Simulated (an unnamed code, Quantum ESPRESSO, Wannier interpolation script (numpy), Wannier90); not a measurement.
# VAu4: intrinsic Hall effects, part 2 of 4

How large a transverse current does the Berry curvature of VAu4 drive, and how does it follow the filling?

Quantum ESPRESSO and Wannier90; PBE, plane waves, spinors with spin–orbit coupling; Wannier interpolation.

So far. Step 2 (The state with spin–orbit coupling): The run ends ferromagnetic, in the typed pattern.

### 6. Wannier90

Level of this step: PBE plane-wave DFT on spinors with spin-orbit coupling, PseudoDojo norm-conserving fully relativistic potentials; Wannier functions (Wannier90).

The subspace is chosen for smoothness across the zone with the frozen states kept; with no localisation steps the functions are the projections of the trial orbitals on that subspace.

The input, w.win:

```
num_wann = 90
num_bands = 182
exclude_bands = 1-40
dis_win_max = 58.71
dis_froz_max = 22.49
dis_num_iter = 100
dis_conv_tol = 1e-7
dis_mix_ratio = 0.8
num_iter = 0
conv_tol = 1e-6
conv_window = 4
num_print_cycles = 50
guiding_centres = true
spinors = true
spn_formatted = true
write_u_matrices = true
begin projections
f=0.000000,0.000000,0.000000:s;p;d
f=0.603416,0.204744,0.808160:s;p;d
f=0.396584,0.795256,0.191840:s;p;d
f=0.204744,0.396584,0.601327:s;p;d
f=0.795256,0.603416,0.398673:s;p;d
end projections
begin unit_cell_cart
ang
 -3.24552517 3.24552517 2.01502802
 3.24552517 -3.24552517 2.01502802
 3.24552517 3.24552517 -2.01502802
end unit_cell_cart
begin atoms_frac
V 0.00000000 0.00000000 0.00000000
Au 0.60341642 0.20474355 0.80815997
Au 0.39658358 0.79525645 0.19184003
Au 0.20474355 0.39658358 0.60132713
Au 0.79525645 0.60341642 0.39867287
end atoms_frac
mp_grid = 4 4 4
begin kpoints
 0.0000000000 0.0000000000 0.0000000000
 0.0000000000 0.0000000000 0.2500000000
 0.0000000000 0.0000000000 0.5000000000
 ... (the rest of the uniform mesh)
end kpoints
```

On the command line:

```
> OMP_NUM_THREADS=1 mpirun -n 8 wannier90.x w > wannier90.out
```

Log:

```text
[excerpt: banners, tables of k-points and intermediate centres left out]
                                    SYSTEM
                                    ------
                              Lattice Vectors (Ang)
                    a_1    -3.245525   3.245525   2.015028
                    a_2     3.245525  -3.245525   2.015028
                    a_3     3.245525   3.245525  -2.015028
                   Unit Cell Volume:      84.90066  (Ang^3)
                        Reciprocal-Space Vectors (Ang^-1)
                    b_1    -0.000000   0.967977   1.559081
                    b_2     0.967977  -0.000000   1.559081
                    b_3     0.967977   0.967977   0.000000
 *----------------------------------------------------------------------------*
 |   Site       Fractional Coordinate          Cartesian Coordinate (Ang)     |
 +----------------------------------------------------------------------------+
 | v    1   0.00000   0.00000   0.00000   |    0.00000   0.00000   0.00000    |
 | au   1   0.60342   0.20474   0.80816   |    1.32900   3.91681   0.00000    |
 | au   2   0.39658   0.79526   0.19184   |    1.91652  -0.67128   2.01503    |
 | au   3   0.20474   0.39658   0.60133   |    2.57424   1.32900  -0.00000    |
 | au   4   0.79526   0.60342   0.39867   |    0.67128   1.91652   2.01503    |
 *----------------------------------------------------------------------------*
                                ------------
                                K-POINT GRID
                                ------------
             Grid size =  4 x  4 x  4      Total points =   64
 *---------------------------------- MAIN ------------------------------------*
[... cut ...]
  WF centre and spread   58  (  2.588460,  1.316494, -0.000010 )     1.98719560
  WF centre and spread   59  (  2.553972,  1.314165, -0.000010 )     2.02302934
  WF centre and spread   60  (  2.555557,  1.315263, -0.000010 )     2.02525892
  WF centre and spread   61  (  2.582885,  1.311153, -0.000009 )     2.01619596
  WF centre and spread   62  (  2.581981,  1.305477, -0.000009 )     2.01728917
  WF centre and spread   63  (  2.574599,  1.327796,  0.000012 )     0.80144519
  WF centre and spread   64  (  2.574560,  1.327609,  0.000012 )     0.80005988
  WF centre and spread   65  (  2.576294,  1.328200,  0.000008 )     0.78195646
  WF centre and spread   66  (  2.576557,  1.328053,  0.000008 )     0.78125313
  WF centre and spread   67  (  2.574150,  1.329080,  0.000008 )     0.78726613
  WF centre and spread   68  (  2.574068,  1.328917,  0.000008 )     0.78544411
  WF centre and spread   69  (  2.574095,  1.327084, -0.000001 )     0.79904444
  WF centre and spread   70  (  2.574184,  1.327006, -0.000001 )     0.79785700
  WF centre and spread   71  (  2.573467,  1.327473, -0.000001 )     0.79541659
  WF centre and spread   72  (  2.573806,  1.327735, -0.000001 )     0.79365276
  WF centre and spread   73  (  0.673397,  1.912026,  2.015028 )     1.84077746
  WF centre and spread   74  (  0.673419,  1.912068,  2.015028 )     1.83307899
  WF centre and spread   75  (  0.657372,  1.925550,  2.015038 )     1.98123452
  WF centre and spread   76  (  0.657065,  1.929031,  2.015038 )     1.98719560
  WF centre and spread   77  (  0.691553,  1.931360,  2.015038 )     2.02302934
  WF centre and spread   78  (  0.689968,  1.930262,  2.015038 )     2.02525892
  WF centre and spread   79  (  0.662640,  1.934372,  2.015037 )     2.01619596
  WF centre and spread   80  (  0.663544,  1.940048,  2.015037 )     2.01728917
  WF centre and spread   81  (  0.670926,  1.917729,  2.015016 )     0.80144519
  WF centre and spread   82  (  0.670965,  1.917916,  2.015016 )     0.80005988
  WF centre and spread   83  (  0.669231,  1.917325,  2.015020 )     0.78195646
  WF centre and spread   84  (  0.668968,  1.917472,  2.015020 )     0.78125313
  WF centre and spread   85  (  0.671375,  1.916445,  2.015020 )     0.78726613
  WF centre and spread   86  (  0.671457,  1.916608,  2.015020 )     0.78544411
  WF centre and spread   87  (  0.671430,  1.918441,  2.015029 )     0.79904444
  WF centre and spread   88  (  0.671341,  1.918519,  2.015029 )     0.79785700
  WF centre and spread   89  (  0.672058,  1.918052,  2.015029 )     0.79541659
  WF centre and spread   90  (  0.671720,  1.917790,  2.015029 )     0.79365276
  Sum of centres and spreads (116.838906,116.838906, 72.541009 )   118.48732051
         Spreads (Ang^2)       Omega I      =    68.415186669
        ================       Omega D      =     0.000755672
                               Omega OD     =    50.071378172
    Final Spread (Ang^2)       Omega Total  =   118.487320512
 Writing checkpoint file w.chk... done
 *---------------------------------------------------------------------------*
 |                               PLOTTING                                    |
 *---------------------------------------------------------------------------*
 *===========================================================================*
 *===========================================================================*
 All done: wannier90 exiting
```

Hardware: 8 MPI ranks of Arm Neoverse V2, shared host.

Read from the output:

* gauge-invariant spread: 68.42 Å²
* diagonal spread: 7.56e-4 Å²
* off-diagonal spread: 50.07 Å²
* total spread: 118.5 Å²

### 7. Check of the interpolation

Before any sum the model is held against the path.

The input, w.win:

```
(the same file with)
geninterp = true
```

On the command line:

```
> OMP_NUM_THREADS=1 postw90.x w > geninterp.out
```

Log:

```text
[excerpt: banners, tables of k-points and intermediate centres left out]
                                    SYSTEM
                                    ------
                              Lattice Vectors (Ang)
                    a_1    -3.245525   3.245525   2.015028
                    a_2     3.245525  -3.245525   2.015028
                    a_3     3.245525   3.245525  -2.015028
                   Unit Cell Volume:      84.90066  (Ang^3)
                        Reciprocal-Space Vectors (Ang^-1)
                    b_1    -0.000000   0.967977   1.559081
                    b_2     0.967977  -0.000000   1.559081
                    b_3     0.967977   0.967977   0.000000
 *----------------------------------------------------------------------------*
 |   Site       Fractional Coordinate          Cartesian Coordinate (Ang)     |
 +----------------------------------------------------------------------------+
 | v    1   0.00000   0.00000   0.00000   |    0.00000   0.00000   0.00000    |
 | au   1   0.60342   0.20474   0.80816   |    1.32900   3.91681   0.00000    |
 | au   2   0.39658   0.79526   0.19184   |    1.91652  -0.67128   2.01503    |
 | au   3   0.20474   0.39658   0.60133   |    2.57424   1.32900  -0.00000    |
 | au   4   0.79526   0.60342   0.39867   |    0.67128   1.91652   2.01503    |
 *----------------------------------------------------------------------------*
 *-------------------------------- POSTW90 -----------------------------------*
 |  Number of Wannier Functions               :                90             |
 |  Number of electrons per state             :                 1             |
 |  Scissor shift applied to conduction bands :             0.000             |
 |  Number of valence bands                   :       not defined             |
[... cut ...]
 *----------------------------------------------------------------------------*
 *----------------------------------------------------------------------------*
 *------------------------Generic Band Interpolation--------------------------*
 |  Compute Properties at given k-points      :                 T             |
 |  Calculate band gradients                  :                 F             |
 |  Write data into a single file             :                 T             |
 *----------------------------------------------------------------------------*
 *---------------------------------- K-MESH ----------------------------------*
 +----------------------------------------------------------------------------+
 |                    Distance to Nearest-Neighbour Shells                    |
 |                    ------------------------------------                    |
 |          Shell             Distance (Ang^-1)          Multiplicity         |
 |          -----             -----------------          ------------         |
 +----------------------------------------------------------------------------+
 | The b-vectors are chosen automatically                                     |
 | The following shells are used:                       1,  2                 |
 +----------------------------------------------------------------------------+
 |                        Shell   # Nearest-Neighbours                        |
 |                        -----   --------------------                        |
 |                          1               4                                 |
 |                          2               8                                 |
 +----------------------------------------------------------------------------+
 | Completeness relation is fully satisfied [Eq. (B1), PRB 56, 12847 (1997)]  |
 +----------------------------------------------------------------------------+
 |                  b_k Vectors (Ang^-1) and Weights (Ang^2)                  |
 |                  ----------------------------------------                  |
 |            No.         b_k(x)      b_k(y)      b_k(z)        w_b           |
 |            ---        --------------------------------     --------        |
 +----------------------------------------------------------------------------+
 |                           b_k Directions (Ang^-1)                          |
 |                           -----------------------                          |
 |            No.           x           y           z                         |
 |            ---        --------------------------------                     |
 +----------------------------------------------------------------------------+
 Reading restart information from file w.chk :
 written on   at 03:27:39 ... done
 *---------------------------------------------------------------------------*
 |                      Generic Band Interpolation routines                  |
 *---------------------------------------------------------------------------*
 |                                All done.                                  |
 *---------------------------------------------------------------------------*
 *===========================================================================*
 *===========================================================================*
 All done: postw90 exiting
[key lines of the parts left out:]
|  Fermi energy (eV)                         :             0.000             |
```

Wannier model against the run's bands. Electronic bands along the path, in eV, zero at the Fermi level; # counts the bands kept:

| point | #38 | #39 | #40 | #41 | #42 | #43 | #44 | #45 |
| --- | --- | --- | --- | --- | --- | --- | --- | --- |
| Γ | -0.54 | 0.03 | 0.09 | 0.64 | 1.35 | 1.43 | 1.54 | 1.62 |
| X | -0.41 | -0.18 | 0.20 | 0.33 | 0.73 | 0.75 | 0.82 | 0.96 |
| M | -1.72 | -1.65 | -1.64 | -0.01 | 0.22 | 0.24 | 0.34 | 0.45 |
| Γ | -0.54 | 0.03 | 0.09 | 0.64 | 1.35 | 1.43 | 1.54 | 1.62 |
| Z | -1.55 | -1.42 | -1.36 | -0.45 | -0.26 | 0.01 | 0.12 | 0.44 |
| Z0 | -1.55 | -1.42 | -1.36 | -0.45 | -0.26 | 0.01 | 0.12 | 0.44 |

The same for DFT:

| point | #38 | #39 | #40 | #41 | #42 | #43 | #44 | #45 |
| --- | --- | --- | --- | --- | --- | --- | --- | --- |
| Γ | -0.54 | 0.03 | 0.09 | 0.64 | 1.35 | 1.43 | 1.54 | 1.62 |
| X | -0.41 | -0.18 | 0.20 | 0.33 | 0.73 | 0.75 | 0.82 | 0.96 |
| M | -1.72 | -1.65 | -1.64 | -0.01 | 0.22 | 0.24 | 0.34 | 0.45 |
| Γ | -0.54 | 0.03 | 0.09 | 0.64 | 1.35 | 1.43 | 1.54 | 1.62 |
| Z | -1.56 | -1.43 | -1.37 | -0.45 | -0.27 | 0.01 | 0.12 | 0.44 |
| Z0 | -1.56 | -1.43 | -1.37 | -0.45 | -0.27 | 0.01 | 0.12 | 0.44 |

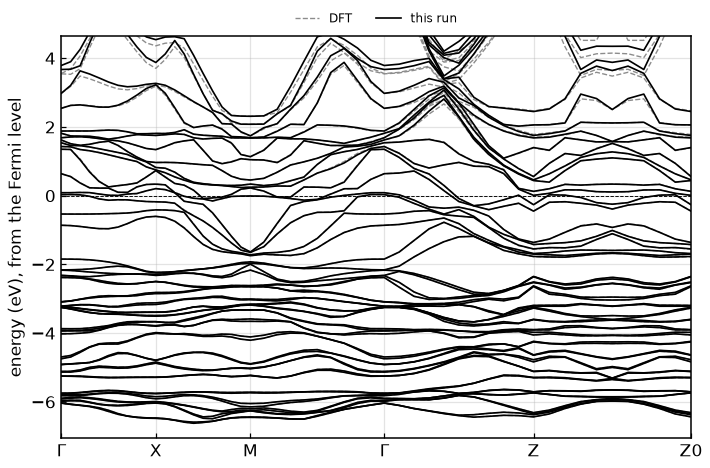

Electronic bands along the path; dashed: DFT.

Numbers from this step:

```yaml
miss_along_the_path_near_the_fermi_energy_r_m_s: 0.0058 eV
miss_along_the_path_near_the_fermi_energy_largest: 0.0422 eV
```

### 8. Hall conductivity by postw90

postw90 sums the same curvature point by point at zero temperature, here on a coarse mesh as a check of size and sign.

The input, w.win:

```
(the same file with)
berry = true
berry_task = ahc
berry_kmesh = 12 12 12
berry_curv_adpt_kmesh = 3
berry_curv_adpt_kmesh_thresh = 50
fermi_energy_min = 18.4937
fermi_energy_max = 20.4937
fermi_energy_step = 0.1
```

On the command line:

```
> OMP_NUM_THREADS=1 mpirun -n 8 postw90.x w > ahc.out
```

Log:

```text
[excerpt: banners, tables of k-points and intermediate centres left out]
                                    SYSTEM
                                    ------
                              Lattice Vectors (Ang)
                    a_1    -3.245525   3.245525   2.015028
                    a_2     3.245525  -3.245525   2.015028
                    a_3     3.245525   3.245525  -2.015028
                   Unit Cell Volume:      84.90066  (Ang^3)
                        Reciprocal-Space Vectors (Ang^-1)
                    b_1    -0.000000   0.967977   1.559081
                    b_2     0.967977  -0.000000   1.559081
                    b_3     0.967977   0.967977   0.000000
 *----------------------------------------------------------------------------*
 |   Site       Fractional Coordinate          Cartesian Coordinate (Ang)     |
 +----------------------------------------------------------------------------+
 | v    1   0.00000   0.00000   0.00000   |    0.00000   0.00000   0.00000    |
 | au   1   0.60342   0.20474   0.80816   |    1.32900   3.91681   0.00000    |
 | au   2   0.39658   0.79526   0.19184   |    1.91652  -0.67128   2.01503    |
 | au   3   0.20474   0.39658   0.60133   |    2.57424   1.32900  -0.00000    |
 | au   4   0.79526   0.60342   0.39867   |    0.67128   1.91652   2.01503    |
 *----------------------------------------------------------------------------*
 *-------------------------------- POSTW90 -----------------------------------*
 |  Number of Wannier Functions               :                90             |
 |  Number of electrons per state             :                 1             |
 |  Scissor shift applied to conduction bands :             0.000             |
 |  Number of valence bands                   :       not defined             |
[... cut ...]
 ==========    -1.2145    -7.9582  -764.8678
 Fermi energy (ev):   19.4937
  Points triggering refinement:   10( 0.58%)
 AHC (S/cm)       x          y          z
 ==========   -21.2157    -6.9308  -958.6935
 Fermi energy (ev):   19.5937
  Points triggering refinement:   96( 5.56%)
 AHC (S/cm)       x          y          z
 ==========   -11.2899    16.2212 -1336.6914
 Fermi energy (ev):   19.6937
  Points triggering refinement:   62( 3.59%)
 AHC (S/cm)       x          y          z
 ==========     8.3302    -9.1284 -1065.6764
 Fermi energy (ev):   19.7937
  Points triggering refinement:   89( 5.15%)
 AHC (S/cm)       x          y          z
 ==========    33.0702     9.5683  -477.7221
 Fermi energy (ev):   19.8937
  Points triggering refinement:   44( 2.55%)
 AHC (S/cm)       x          y          z
 ==========    13.2161     4.9672  -383.3411
 Fermi energy (ev):   19.9937
  Points triggering refinement:   24( 1.39%)
 AHC (S/cm)       x          y          z
 ==========    14.0046   -12.1761  -337.4333
 Fermi energy (ev):   20.0937
  Points triggering refinement:   18( 1.04%)
 AHC (S/cm)       x          y          z
 ==========    13.8499     1.7744  -348.7743
 Fermi energy (ev):   20.1937
  Points triggering refinement:   23( 1.33%)
 AHC (S/cm)       x          y          z
 ==========     1.9522     2.4017   -99.3923
 Fermi energy (ev):   20.2937
  Points triggering refinement:   12( 0.69%)
 AHC (S/cm)       x          y          z
 ==========     4.6908     3.7644   -30.3100
 Fermi energy (ev):   20.3937
  Points triggering refinement:   28( 1.62%)
 AHC (S/cm)       x          y          z
 ==========    -5.8285    -5.8582    -5.4718
 Fermi energy (ev):   20.4937
  Points triggering refinement:   60( 3.47%)
 AHC (S/cm)       x          y          z
 ==========     4.4792    19.2442   159.8355
 *===========================================================================*
 *===========================================================================*
 All done: postw90 exiting
```

T = 0 K, mesh [12, 12, 12]. Anomalous Hall conductivity against shift of the Fermi energy, zero at the Fermi energy typed for the model:

| shift of the Fermi energy (eV) | yz (S/cm) | zx (S/cm) | xy (S/cm) |
| --- | --- | --- | --- |
| -1.000 | -6.8 | -6.1 | 204 |
| -0.900 | 0.5 | -3.4 | 147 |
| -0.800 | 14.2 | 5.6 | 137 |
| -0.700 | 13.2 | 6.2 | 88.4 |
| -0.600 | -4 | -4.1 | -151 |
| -0.500 | -1.2 | -12.7 | -140 |
| -0.400 | -134 | -53.7 | -345 |
| -0.300 | 22.2 | 21 | -706 |
| -0.200 | 15.4 | -9.7 | -782 |
| -0.100 | -1.2 | -8 | -765 |
| 0.000 | -21.2 | -6.9 | -959 |
| 0.100 | -11.3 | 16.2 | -1337 |
| 0.200 | 8.3 | -9.1 | -1066 |
| 0.300 | 33.1 | 9.6 | -478 |
| 0.400 | 13.2 | 5 | -383 |
| 0.500 | 14 | -12.2 | -337 |
| 0.600 | 13.8 | 1.8 | -349 |
| 0.700 | 2 | 2.4 | -99.4 |
| 0.800 | 4.7 | 3.8 | -30.3 |
| 0.900 | -5.8 | -5.9 | -5.5 |
| 1.000 | 4.5 | 19.2 | 160 |

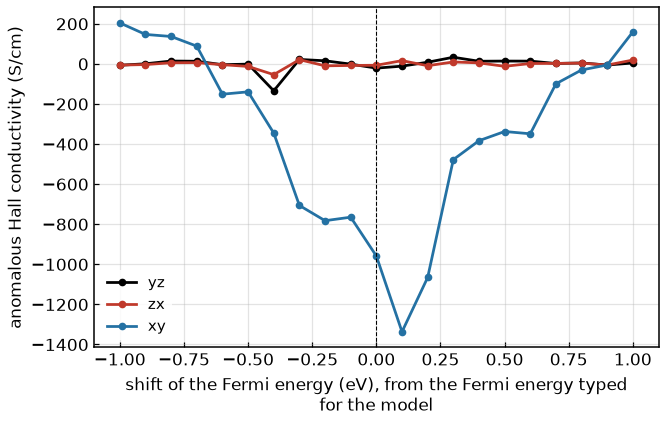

Anomalous Hall conductivity against shift of the Fermi energy.

The scan is centred on the Fermi energy typed for the model. At zero temperature and on this coarse mesh it is a rough check: at zero shift it gives (-21, -7, -959) S/cm, and the dense sum at 300 K, made further on, gives (0, 0, -1176).

(Continued in part 3 of 4.)

[Logs and program files are shortened in this print: banners, set-up blocks, solver, clock and traceback lines can be left out without a mark of their own.]

[Logs are printed without paths, hosts, clocks, repeated set-up lines and the standing remarks that a program may print on its own settings, such as how far it seeks lower states.]

[Hosts, paths, dates, database ids (printed as entryN), source tags and the programs' standing remarks are cut or masked in the printed files.]

[Where a cell is said to come from a database of computed structures, the database is the Materials Project.]

[Lattice constants of own cells that a recipe calls measured were typed without a cited source.]

[This study's Quantum ESPRESSO runs used version 7.5.]
